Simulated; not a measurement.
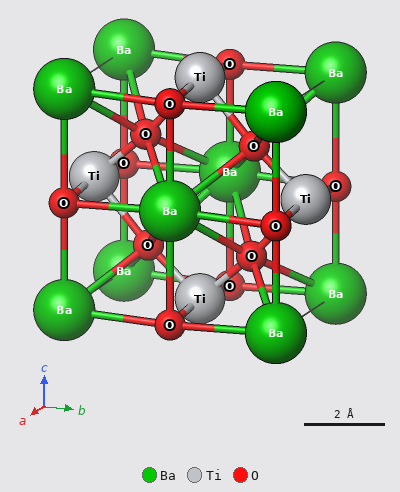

Figure 1. The input geometry (ball-and-stick view of the cell 2 times as large as that of the calculation, set on its symmetry axes, seen slightly off an axis).

Geometry relaxation, with input and output: BaTiO3 (part 1 of 2)

- system: BaTiO3 (Amm2, 5 atoms in the cell)
- method: DFT PBE, scalar-relativistic, plane waves, PAW, no spin polarisation

The structure derives from a Materials Project entry.

### The input
```yaml
crystal:
  lattice:
    - [3.98333387, 0.0, 0.0]
    - [0.0, 2.8625951084, 2.875339531]
    - [0.0, -2.8625951084, 2.875339531]
  atoms:
    - { symbol: Ba, position: [0.0, 0.00341385, 0.00341385] }
    - { symbol: Ti, position: [0.5, 0.51850382, 0.51850382] }
    - { symbol: O, position: [0.5, 0.97842567, 0.4913519] }
    - { symbol: O, position: [0.5, 0.4913519, 0.97842567] }
    - { symbol: O, position: [0.0, 0.48820476, 0.48820476] }
basis:
  ecutwfc: 420
kpoints:
  mp_grid: { grid: [6, 6, 6] }
hamiltonian:
  xc: pbe
scf:
  occupations: { method: gaussian, width: 0.02 }
output:
  forces: true
  stress: true
  eigenvalues: true
relax:
  adjacent_minimum: "off"
  f_tol: 0.005
  max_steps: 80
  cell: { stress_tol: 0.05 }
```

Run on 8 threads of Intel Xeon (Granite Rapids), 32 GiB of memory available, shared host.

Launch command:
```bash
dft run input.yaml --threads 8 --pin off --max-ram 16384MiB --backend cpu --events-out ev --progress --plain --runs-dir out
```

### The program's output
```
Engine: dft, x86_64-unknown-linux-gnu
Pseudopotentials: kind: paw
Pseudopotential: Ba, paw, valence charge 10, recommended cutoff 420 eV (normal), Ba.paw
Pseudopotential: Ti, paw, valence charge 12, recommended cutoff 420 eV (normal), Ti.paw
Pseudopotential: O, paw, valence charge 6, recommended cutoff 420 eV (normal), O.paw
Functional definition: PBE
  parameter kappa = 0.804
  parameter beta = 0.06672455060314922
  exchange = pbe_x(kappa = kappa, mu = beta*pi^2/3)
  correlation = pbe_c(beta = beta)
Crystal: 5 atoms, lattice volume = 65.573 Å³
Basis set: ecut = 420 eV, 1301 PW (Γ), exchange–correlation on 54×60×60 points (8 copies of the dense FFT grid, shifted against one another)
Bands: 25, of which v1, the nominal top of the filled ones, is band 20 counted from 1 (19 counted from 0)
Symmetry: 4 space group operations
Space group: Amm2 (ITA 38), of the structure as read, at distance tolerance 4.0e-5 Å
k-points: 52 of 216 (time reversal used)
Non-local potential: Ba, projectors of the file, l = 0: 3, l = 1: 2, l = 2: 2, l = 3: 2
Non-local potential: Ti, projectors of the file, l = 0: 3, l = 1: 2, l = 2: 3, l = 3: 1
Non-local potential: O, projectors of the file, l = 0: 2, l = 1: 2, l = 2: 1
PAW form: soft (Blöchl's): semilocal exchange-correlation on the pseudo side does not see the compensation charge
PAW one-centre angular grid: Ba, 194 points (default); XC on 64 Gauss nodes
PAW one-centre angular grid: Ti, 590 points (default); XC on 64 Gauss nodes
PAW one-centre angular grid: O, 110 points (default); XC on 64 Gauss nodes
Initial density: superposition of atomic densities (neutral atoms: chi_scale 0, normalization atom), corrected by the library's trained network
Initial wavefunctions: pseudopotential atomic-orbital guess
Functional: x = pbe(κ = 0.804, μ = 0.2195149727645171), c = pbe(β = 0.06672455060314922)
SCF iter   1: F=—  HF=-10159.618651 eV  |F-HF|=—  |Δ(HF+E_count)|=         —  Δρ=1.54e-3  dr2=9.74e-4  ethr=1.77e-3  ⟨swp⟩=6.4  Hψ=6604  notcnv=0
preconditioner: auto → Resta (q_TF=auto, 2.513 Å⁻¹)  ε∞=5.7  [insulator: Δε(μ)=2.181 eV  Ē_g=11.993 eV  σ=0.020 eV  W_gap=1.00  n_scr=18 (ndim 8)  ℏωp=25.9 eV  f_vac=0.000  D(μ)=0.00/eV (n_scr^D=0)  ε∞_Penn≈5.7]
SCF iter   2: F=—  HF=-10159.619033 eV  |F-HF|=—  |Δ(HF+E_count)|=   3.82e-4  Δρ=7.50e-4  dr2=2.37e-4  ethr=2.44e-6  ⟨swp⟩=2.0  Hψ=2807  notcnv=0  defer=11
SCF iter   3: F=—  HF=-10159.619218 eV  |F-HF|=—  |Δ(HF+E_count)|=   1.85e-4  Δρ=1.12e-4  dr2=1.26e-5  ethr=5.91e-7  ⟨swp⟩=2.7  Hψ=1891  notcnv=0  defer=11
SCF iter   4: F=—  HF=-10159.619169 eV  |F-HF|=—  |Δ(HF+E_count)|=   4.98e-5  Δρ=4.35e-5  dr2=1.34e-6  ethr=3.16e-8  ⟨swp⟩=2.1  Hψ=2211  notcnv=0  defer=11
SCF iter   5: F=—  HF=-10159.619169 eV  |F-HF|=—  |Δ(HF+E_count)|=   9.55e-8  Δρ=1.43e-5  dr2=1.19e-7  ethr=3.34e-9  ⟨swp⟩=2.7  Hψ=2258  notcnv=0  defer=11
SCF iter   6: F=-10159.619169 eV  HF=-10159.619169 eV  |F-HF|=2.81e-9  |Δ(HF+E_count)|=   1.74e-8  Δρ=3.77e-6  dr2=5.47e-9  ethr=2.50e-10  ⟨swp⟩=8.4  Hψ=6350  notcnv=0
SCF 1 converged in 6 iterations: F = -10159.619169 eV  dr2 = 5.47e-9
  greatest PAW one-centre occupation: 0.999 electrons in one spin orbital (limit 2), on the Ti atom at site 1 (counted from 0), in its partial waves of l = 0
relax step   1: F+E_penalty+E_count = -10159.61916871 eV  Δ(F+E_penalty+E_count) = +0.000e0 eV  max|allowed force component| = 1.320e-1 eV/Å  Δτ_max = 0.0000 Å  P = +1.387 GPa  Ω = 65.573 Å³  (6 SCF iters, dr2 threshold 1.00e-7 eV, accepted)
Crystal: 5 atoms, lattice volume = 66.299 Å³
Basis set: ecut = 420 eV, 1325 PW (Γ), exchange–correlation on 54×60×60 points (8 copies of the dense FFT grid, shifted against one another)
Initial density: handed on by an earlier stage of this run
Initial wavefunctions: those handed on with the density
iter 1 solved again at ethr=7.36e-6 eV; its pass at ethr=3.10e-3 eV (dr2=2.94e-3 eV) is discarded
SCF iter   1: F=—  HF=-10159.621007 eV  |F-HF|=—  |Δ(HF+E_count)|=         —  Δρ=1.88e-3  dr2=3.16e-3  ethr=7.36e-6  ⟨swp⟩=2.3  Hψ=6773  notcnv=0
preconditioner: auto → Resta (q_TF=auto, 2.508 Å⁻¹)  ε∞=5.7  [insulator: Δε(μ)=2.184 eV  Ē_g=11.942 eV  σ=0.020 eV  W_gap=1.00  n_scr=18 (ndim 8)  ℏωp=25.8 eV  f_vac=0.000  D(μ)=0.00/eV (n_scr^D=0)  ε∞_Penn≈5.7]
SCF iter   2: F=—  HF=-10159.620383 eV  |F-HF|=—  |Δ(HF+E_count)|=   6.23e-4  Δρ=9.11e-4  dr2=9.30e-4  ethr=7.36e-6  ⟨swp⟩=2.0  Hψ=1928  notcnv=0
SCF iter   3: F=—  HF=-10159.620135 eV  |F-HF|=—  |Δ(HF+E_count)|=   2.49e-4  Δρ=2.62e-4  dr2=5.19e-5  ethr=2.32e-6  ⟨swp⟩=2.0  Hψ=1870  notcnv=0
SCF iter   4: F=—  HF=-10159.620066 eV  |F-HF|=—  |Δ(HF+E_count)|=   6.89e-5  Δρ=6.46e-5  dr2=2.17e-6  ethr=1.30e-7  ⟨swp⟩=2.0  Hψ=2313  notcnv=0
iter 5 did not close the SCF: its close was put off for the readings that it lacked (scf_convergence_deferred on its scf_iter line)
SCF iter   5: F=-10159.620067 eV  HF=-10159.620067 eV  |F-HF|=6.84e-8  |Δ(HF+E_count)|=   1.42e-6  Δρ=1.27e-5  dr2=5.71e-8  ethr=5.41e-9  ⟨swp⟩=2.0  Hψ=1953  notcnv=0
SCF iter   6: F=-10159.620067 eV  HF=-10159.620067 eV  |F-HF|=1.49e-9  |Δ(HF+E_count)|=   7.75e-8  Δρ=3.11e-6  dr2=4.67e-9  ethr=1.43e-10  ⟨swp⟩=3.2  Hψ=4831  notcnv=0
SCF 2 converged in 6 iterations: F = -10159.620067 eV  dr2 = 4.67e-9
relax step   2: F+E_penalty+E_count = -10159.62006733 eV  Δ(F+E_penalty+E_count) = -8.986e-4 eV  max|allowed force component| = 2.959e-1 eV/Å  Δτ_max = 0.0228 Å  P = -0.185 GPa  Ω = 66.299 Å³  energy of the carried Pulay correction = -2.413e-3 eV  (6 SCF iters, dr2 threshold 5.00e-7 eV, accepted)
Crystal: 5 atoms, lattice volume = 66.406 Å³
iter 1 solved again at ethr=2.96e-6 eV; its pass at ethr=3.10e-3 eV (dr2=1.18e-3 eV) is discarded
SCF iter   1: F=—  HF=-10159.621719 eV  |F-HF|=—  |Δ(HF+E_count)|=         —  Δρ=1.36e-3  dr2=1.28e-3  ethr=2.96e-6  ⟨swp⟩=2.2  Hψ=6067  notcnv=0
preconditioner: auto → Resta (q_TF=auto, 2.507 Å⁻¹)  ε∞=5.7  [insulator: Δε(μ)=2.208 eV  Ē_g=11.943 eV  σ=0.020 eV  W_gap=1.00  n_scr=18 (ndim 8)  ℏωp=25.8 eV  f_vac=0.000  D(μ)=0.00/eV (n_scr^D=0)  ε∞_Penn≈5.7]
SCF iter   2: F=—  HF=-10159.621449 eV  |F-HF|=—  |Δ(HF+E_count)|=   2.70e-4  Δρ=6.93e-4  dr2=3.59e-4  ethr=2.96e-6  ⟨swp⟩=1.9  Hψ=1887  notcnv=0
SCF iter   3: F=—  HF=-10159.621310 eV  |F-HF|=—  |Δ(HF+E_count)|=   1.39e-4  Δρ=7.88e-5  dr2=4.68e-6  ethr=8.97e-7  ⟨swp⟩=2.0  Hψ=1923  notcnv=0
iter 4 did not close the SCF: its close was put off for the readings that it lacked (scf_convergence_deferred on its scf_iter line)
SCF iter   4: F=-10159.621310 eV  HF=-10159.621310 eV  |F-HF|=5.04e-8  |Δ(HF+E_count)|=   7.33e-8  Δρ=2.88e-5  dr2=4.66e-7  ethr=1.17e-8  ⟨swp⟩=2.0  Hψ=2297  notcnv=0
iter 5 did not close the SCF: its close was put off for the readings that it lacked (scf_convergence_deferred on its scf_iter line)
SCF iter   5: F=-10159.621311 eV  HF=-10159.621311 eV  |F-HF|=6.46e-9  |Δ(HF+E_count)|=   7.77e-8  Δρ=6.90e-6  dr2=2.65e-8  ethr=1.16e-9  ⟨swp⟩=2.2  Hψ=2032  notcnv=0
SCF iter   6: F=-10159.621311 eV  HF=-10159.621311 eV  |F-HF|=1.20e-9  |Δ(HF+E_count)|=   1.50e-8  Δρ=2.62e-6  dr2=2.97e-9  ethr=6.63e-11  ⟨swp⟩=2.8  Hψ=4206  notcnv=0
SCF 3 converged in 6 iterations: F = -10159.621311 eV  dr2 = 2.97e-9
relax step   3: F+E_penalty+E_count = -10159.62131058 eV  Δ(F+E_penalty+E_count) = -1.243e-3 eV  max|allowed force component| = 1.769e-1 eV/Å  Δτ_max = 0.0117 Å  P = -0.434 GPa  Ω = 66.406 Å³  energy of the carried Pulay correction = -2.764e-3 eV  (6 SCF iters, dr2 threshold 5.00e-7 eV, accepted)
Crystal: 5 atoms, lattice volume = 66.421 Å³
Basis set: ecut = 420 eV, 1333 PW (Γ), exchange–correlation on 54×60×60 points (8 copies of the dense FFT grid, shifted against one another)
iter 1 solved again at ethr=5.95e-7 eV; its pass at ethr=3.10e-3 eV (dr2=2.38e-4 eV) is discarded
SCF iter   1: F=—  HF=-10159.622863 eV  |F-HF|=—  |Δ(HF+E_count)|=         —  Δρ=5.69e-4  dr2=2.41e-4  ethr=5.95e-7  ⟨swp⟩=2.2  Hψ=6146  notcnv=0
preconditioner: auto → Resta (q_TF=auto, 2.507 Å⁻¹)  ε∞=5.6  [insulator: Δε(μ)=2.232 eV  Ē_g=11.960 eV  σ=0.020 eV  W_gap=1.00  n_scr=18 (ndim 8)  ℏωp=25.8 eV  f_vac=0.000  D(μ)=0.00/eV (n_scr^D=0)  ε∞_Penn≈5.6]
SCF iter   2: F=—  HF=-10159.622794 eV  |F-HF|=—  |Δ(HF+E_count)|=   6.91e-5  Δρ=3.15e-4  dr2=8.23e-5  ethr=5.95e-7  ⟨swp⟩=1.0  Hψ=1300  notcnv=0
SCF iter   3: F=—  HF=-10159.622778 eV  |F-HF|=—  |Δ(HF+E_count)|=   1.54e-5  Δρ=4.70e-5  dr2=1.55e-6  ethr=2.06e-7  ⟨swp⟩=1.9  Hψ=1990  notcnv=0
iter 4 did not close the SCF: its close was put off for the readings that it lacked (scf_convergence_deferred on its scf_iter line)
SCF iter   4: F=-10159.622778 eV  HF=-10159.622778 eV  |F-HF|=2.25e-8  |Δ(HF+E_count)|=   2.94e-7  Δρ=1.29e-5  dr2=8.09e-8  ethr=3.86e-9  ⟨swp⟩=2.0  Hψ=2203  notcnv=0
iter 5 did not close the SCF: its close was put off for the readings that it lacked (scf_convergence_deferred on its scf_iter line)
SCF iter   5: F=-10159.622778 eV  HF=-10159.622778 eV  |F-HF|=4.09e-10  |Δ(HF+E_count)|=   3.84e-8  Δρ=3.28e-6  dr2=7.15e-9  ethr=2.02e-10  ⟨swp⟩=2.5  Hψ=2309  notcnv=0
SCF iter   6: F=-10159.622778 eV  HF=-10159.622778 eV  |F-HF|=1.58e-10  |Δ(HF+E_count)|=   1.68e-9  Δρ=9.96e-7  dr2=5.16e-10  ethr=1.79e-11  ⟨swp⟩=2.2  Hψ=3841  notcnv=0
SCF 4 converged in 6 iterations: F = -10159.622778 eV  dr2 = 5.16e-10
relax step   4: F+E_penalty+E_count = -10159.62277813 eV  Δ(F+E_penalty+E_count) = -1.468e-3 eV  max|allowed force component| = 1.575e-1 eV/Å  Δτ_max = 0.0036 Å  P = -0.263 GPa  Ω = 66.421 Å³  energy of the carried Pulay correction = -2.816e-3 eV  (6 SCF iters, dr2 threshold 5.00e-7 eV, accepted)
Crystal: 5 atoms, lattice volume = 66.764 Å³
iter 1 solved again at ethr=2.33e-5 eV; its pass at ethr=3.10e-3 eV (dr2=9.31e-3 eV) is discarded
SCF iter   1: F=—  HF=-10159.626983 eV  |F-HF|=—  |Δ(HF+E_count)|=         —  Δρ=3.51e-3  dr2=9.29e-3  ethr=2.33e-5  ⟨swp⟩=1.4  Hψ=6758  notcnv=0
preconditioner: auto → Resta (q_TF=auto, 2.505 Å⁻¹)  ε∞=5.6  [insulator: Δε(μ)=2.320 eV  Ē_g=11.995 eV  σ=0.020 eV  W_gap=1.00  n_scr=18 (ndim 8)  ℏωp=25.7 eV  f_vac=0.000  D(μ)=0.00/eV (n_scr^D=0)  ε∞_Penn≈5.6]
SCF iter   2: F=—  HF=-10159.625697 eV  |F-HF|=—  |Δ(HF+E_count)|=   1.29e-3  Δρ=1.92e-3  dr2=3.01e-3  ethr=2.32e-5  ⟨swp⟩=2.0  Hψ=1562  notcnv=0
SCF iter   3: F=—  HF=-10159.625125 eV  |F-HF|=—  |Δ(HF+E_count)|=   5.73e-4  Δρ=2.16e-4  dr2=3.90e-5  ethr=7.53e-6  ⟨swp⟩=2.8  Hψ=2387  notcnv=0
SCF iter   4: F=—  HF=-10159.625088 eV  |F-HF|=—  |Δ(HF+E_count)|=   3.69e-5  Δρ=8.13e-5  dr2=3.60e-6  ethr=9.76e-8  ⟨swp⟩=2.0  Hψ=2246  notcnv=0
iter 5 did not close the SCF: its close was put off for the readings that it lacked (scf_convergence_deferred on its scf_iter line)
SCF iter   5: F=-10159.625088 eV  HF=-10159.625088 eV  |F-HF|=1.12e-8  |Δ(HF+E_count)|=   7.22e-7  Δρ=1.76e-5  dr2=1.82e-7  ethr=9.01e-9  ⟨swp⟩=2.3  Hψ=2151  notcnv=0
SCF iter   6: F=-10159.625089 eV  HF=-10159.625089 eV  |F-HF|=1.72e-9  |Δ(HF+E_count)|=   6.00e-8  Δρ=4.87e-6  dr2=1.26e-8  ethr=4.54e-10  ⟨swp⟩=3.2  Hψ=4882  notcnv=0
SCF 5 converged in 6 iterations: F = -10159.625089 eV  dr2 = 1.26e-8
relax step   5: F+E_penalty+E_count = -10159.62508852 eV  Δ(F+E_penalty+E_count) = -2.310e-3 eV  max|allowed force component| = 4.154e-2 eV/Å  Δτ_max = 0.0185 Å  P = +0.170 GPa  Ω = 66.764 Å³  energy of the carried Pulay correction = -3.944e-3 eV  (6 SCF iters, dr2 threshold 5.00e-7 eV, accepted)
Crystal: 5 atoms, lattice volume = 66.816 Å³
iter 1 solved again at ethr=1.12e-7 eV; its pass at ethr=3.10e-3 eV (dr2=4.48e-5 eV) is discarded
SCF iter   1: F=—  HF=-10159.625192 eV  |F-HF|=—  |Δ(HF+E_count)|=         —  Δρ=2.67e-4  dr2=4.85e-5  ethr=1.12e-7  ⟨swp⟩=2.0  Hψ=6612  notcnv=0
preconditioner: auto → Resta (q_TF=auto, 2.505 Å⁻¹)  ε∞=5.5  [insulator: Δε(μ)=2.376 eV  Ē_g=12.048 eV  σ=0.020 eV  W_gap=1.00  n_scr=18 (ndim 8)  ℏωp=25.7 eV  f_vac=0.000  D(μ)=0.00/eV (n_scr^D=0)  ε∞_Penn≈5.5]
SCF iter   2: F=—  HF=-10159.625156 eV  |F-HF|=—  |Δ(HF+E_count)|=   3.65e-5  Δρ=1.51e-4  dr2=1.81e-5  ethr=1.12e-7  ⟨swp⟩=2.2  Hψ=2242  notcnv=0
SCF iter   3: F=—  HF=-10159.625152 eV  |F-HF|=—  |Δ(HF+E_count)|=   4.22e-6  Δρ=2.73e-5  dr2=4.00e-7  ethr=4.53e-8  ⟨swp⟩=2.0  Hψ=1891  notcnv=0
iter 4 did not close the SCF: its close was put off for the readings that it lacked (scf_convergence_deferred on its scf_iter line)
SCF iter   4: F=-10159.625152 eV  HF=-10159.625152 eV  |F-HF|=2.78e-8  |Δ(HF+E_count)|=   3.00e-8  Δρ=1.00e-5  dr2=4.20e-8  ethr=1.00e-9  ⟨swp⟩=2.0  Hψ=2293  notcnv=0
iter 5 did not close the SCF: its close was put off for the readings that it lacked (scf_convergence_deferred on its scf_iter line)
SCF iter   5: F=-10159.625152 eV  HF=-10159.625152 eV  |F-HF|=9.97e-10  |Δ(HF+E_count)|=   3.64e-8  Δρ=1.92e-6  dr2=1.58e-9  ethr=1.05e-10  ⟨swp⟩=2.0  Hψ=2061  notcnv=0
SCF iter   6: F=-10159.625152 eV  HF=-10159.625152 eV  |F-HF|=9.09e-11  |Δ(HF+E_count)|=   1.36e-9  Δρ=5.85e-7  dr2=1.45e-10  ethr=3.95e-12  ⟨swp⟩=2.2  Hψ=4008  notcnv=0
SCF 6 converged in 6 iterations: F = -10159.625152 eV  dr2 = 1.45e-10
relax step   6: F+E_penalty+E_count = -10159.62515168 eV  Δ(F+E_penalty+E_count) = -6.317e-5 eV  max|allowed force component| = 1.907e-2 eV/Å  Δτ_max = 0.0045 Å  P = +0.068 GPa  Ω = 66.816 Å³  energy of the carried Pulay correction = -4.113e-3 eV  (6 SCF iters, dr2 threshold 1.42e-7 eV, accepted)
Crystal: 5 atoms, lattice volume = 66.857 Å³
iter 1 solved again at ethr=4.57e-7 eV; its pass at ethr=3.10e-3 eV (dr2=1.83e-4 eV) is discarded
SCF iter   1: F=—  HF=-10159.625006 eV  |F-HF|=—  |Δ(HF+E_count)|=         —  Δρ=4.92e-4  dr2=1.87e-4  ethr=4.57e-7  ⟨swp⟩=2.8  Hψ=6519  notcnv=0
preconditioner: auto → Resta (q_TF=auto, 2.504 Å⁻¹)  ε∞=5.6  [insulator: Δε(μ)=2.362 eV  Ē_g=12.036 eV  σ=0.020 eV  W_gap=1.00  n_scr=18 (ndim 8)  ℏωp=25.7 eV  f_vac=0.000  D(μ)=0.00/eV (n_scr^D=0)  ε∞_Penn≈5.6]
SCF iter   2: F=—  HF=-10159.624975 eV  |F-HF|=—  |Δ(HF+E_count)|=   3.16e-5  Δρ=2.61e-4  dr2=5.97e-5  ethr=4.57e-7  ⟨swp⟩=1.0  Hψ=1300  notcnv=0
SCF iter   3: F=—  HF=-10159.624938 eV  |F-HF|=—  |Δ(HF+E_count)|=   3.70e-5  Δρ=5.49e-5  dr2=2.32e-6  ethr=1.49e-7  ⟨swp⟩=2.6  Hψ=2285  notcnv=0
SCF iter   4: F=—  HF=-10159.624935 eV  |F-HF|=—  |Δ(HF+E_count)|=   2.22e-6  Δρ=1.60e-5  dr2=1.97e-7  ethr=5.80e-9  ⟨swp⟩=2.0  Hψ=1938  notcnv=0
iter 5 did not close the SCF: its close was put off for the readings that it lacked (scf_convergence_deferred on its scf_iter line)
SCF iter   5: F=-10159.624935 eV  HF=-10159.624935 eV  |F-HF|=5.42e-10  |Δ(HF+E_count)|=   2.21e-8  Δρ=3.84e-6  dr2=1.06e-8  ethr=4.93e-10  ⟨swp⟩=2.1  Hψ=2256  notcnv=0
SCF iter   6: F=-10159.624935 eV  HF=-10159.624935 eV  |F-HF|=4.73e-11  |Δ(HF+E_count)|=   1.23e-9  Δρ=1.07e-6  dr2=9.87e-10  ethr=2.65e-11  ⟨swp⟩=3.4  Hψ=4663  notcnv=0
SCF 7 converged in 6 iterations: F = -10159.624935 eV  dr2 = 9.87e-10
relax step   7: F+E_penalty+E_count = -10159.62493538 eV  Δ(F+E_penalty+E_count) = +2.163e-4 eV  max|allowed force component| = 4.614e-2 eV/Å  Δτ_max = 0.0022 Å  P = -0.200 GPa  Ω = 66.857 Å³  energy of the carried Pulay correction = -4.246e-3 eV  (6 SCF iters, dr2 threshold 5.29e-8 eV, rejected (line search))
Crystal: 5 atoms, lattice volume = 66.823 Å³
iter 1 solved again at ethr=2.55e-7 eV; its pass at ethr=3.10e-3 eV (dr2=1.02e-4 eV) is discarded
SCF iter   1: F=—  HF=-10159.625230 eV  |F-HF|=—  |Δ(HF+E_count)|=         —  Δρ=3.88e-4  dr2=1.03e-4  ethr=2.55e-7  ⟨swp⟩=2.2  Hψ=6558  notcnv=0
preconditioner: auto → Resta (q_TF=auto, 2.505 Å⁻¹)  ε∞=5.6  [insulator: Δε(μ)=2.370 eV  Ē_g=12.039 eV  σ=0.020 eV  W_gap=1.00  n_scr=18 (ndim 8)  ℏωp=25.7 eV  f_vac=0.000  D(μ)=0.00/eV (n_scr^D=0)  ε∞_Penn≈5.6]
SCF iter   2: F=—  HF=-10159.625212 eV  |F-HF|=—  |Δ(HF+E_count)|=   1.81e-5  Δρ=2.03e-4  dr2=3.19e-5  ethr=2.55e-7  ⟨swp⟩=1.0  Hψ=1300  notcnv=0
SCF iter   3: F=—  HF=-10159.625180 eV  |F-HF|=—  |Δ(HF+E_count)|=   3.20e-5  Δρ=4.44e-5  dr2=1.56e-6  ethr=7.98e-8  ⟨swp⟩=2.8  Hψ=2333  notcnv=0
SCF iter   4: F=—  HF=-10159.625182 eV  |F-HF|=—  |Δ(HF+E_count)|=   1.71e-6  Δρ=1.33e-5  dr2=1.08e-7  ethr=3.89e-9  ⟨swp⟩=2.1  Hψ=2185  notcnv=0
SCF iter   5: F=—  HF=-10159.625182 eV  |F-HF|=—  |Δ(HF+E_count)|=   2.05e-8  Δρ=2.96e-6  dr2=5.27e-9  ethr=2.70e-10  ⟨swp⟩=2.4  Hψ=2175  notcnv=0
SCF iter   6: F=—  HF=-10159.625182 eV  |F-HF|=—  |Δ(HF+E_count)|=  7.06e-10  Δρ=8.16e-7  dr2=5.94e-10  ethr=1.32e-11  ⟨swp⟩=2.5  Hψ=2447  notcnv=0
SCF iter   7: F=-10159.625182 eV  HF=-10159.625182 eV  |F-HF|=7.28e-12  |Δ(HF+E_count)|=  1.42e-10  Δρ=2.65e-7  dr2=4.62e-11  ethr=1.00e-12  ⟨swp⟩=4.2  Hψ=5734  notcnv=0
SCF 8 converged in 7 iterations: F = -10159.625182 eV  dr2 = 4.62e-11
relax step   8: F+E_penalty+E_count = -10159.62518194 eV  Δ(F+E_penalty+E_count) = -3.026e-5 eV  max|allowed force component| = 4.224e-3 eV/Å  Δτ_max = 0.0014 Å  P = +0.018 GPa  Ω = 66.823 Å³  energy of the carried Pulay correction = -4.135e-3 eV  (7 SCF iters, accepted)
Initial wavefunctions: pseudopotential atomic-orbital guess (no wavefunctions were taken with the density)
iter 1 solved again at ethr=3.02e-8 eV; its pass at ethr=3.10e-3 eV (dr2=1.21e-5 eV) is discarded
```

Cost: the PBE cell relaxation behind this (5 atoms in its input) took 8.3 s on 8 threads of Intel Xeon 6975P-C (Granite Rapids). The machine was shared, and the program was a development build.
